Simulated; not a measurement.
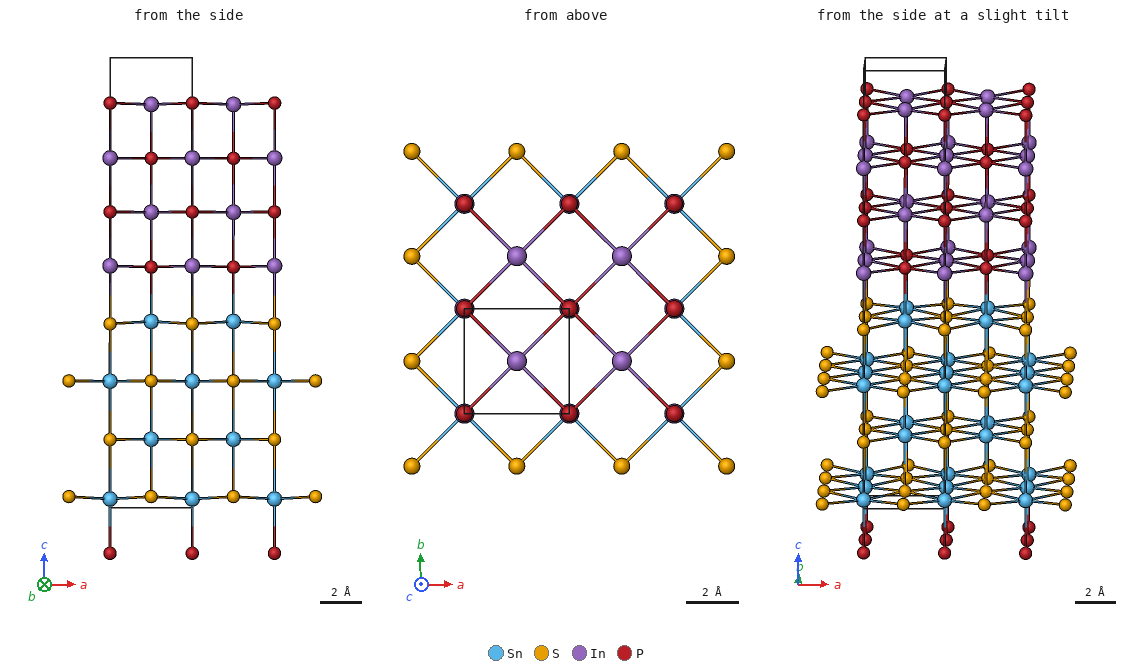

A ball-and-stick picture of a periodic stack of two materials, seen from the side, from above and from the side at a slight tilt; the box is the simulation cell in a reduced setting, and 2×2 cells are drawn in the plane (a layer on the cell's face shows at both ends).

### What is joined to what, and on which faces?

SnS (1 0 0) (Fm-3m, 8 atoms) and InP (1 0 0) (Fm-3m, 8 atoms).

### Give the in-plane cell and the period of the stack.

The in-plane vectors are 4.06 and 4.06 Å long, those of SnS, to which InP is strained; the stack repeats after 22.2 Å.

The atoms and the stacking vector were relaxed with the program, DFT PBEsol, scalar-relativistic, plane waves, PAW, the in-plane cell held. The two parents, named as they started, are listed structures, not always the stable forms, and thin layers can change their stacking on relaxation.

Run time: the PBEsol cell relaxation behind this (16 atoms in its input) needed 3.4 min of wall time on 2 threads of Intel Xeon 6975P-C (Granite Rapids), with a peak memory of 1.6 GiB. The host was shared with other jobs. The program was a development build.
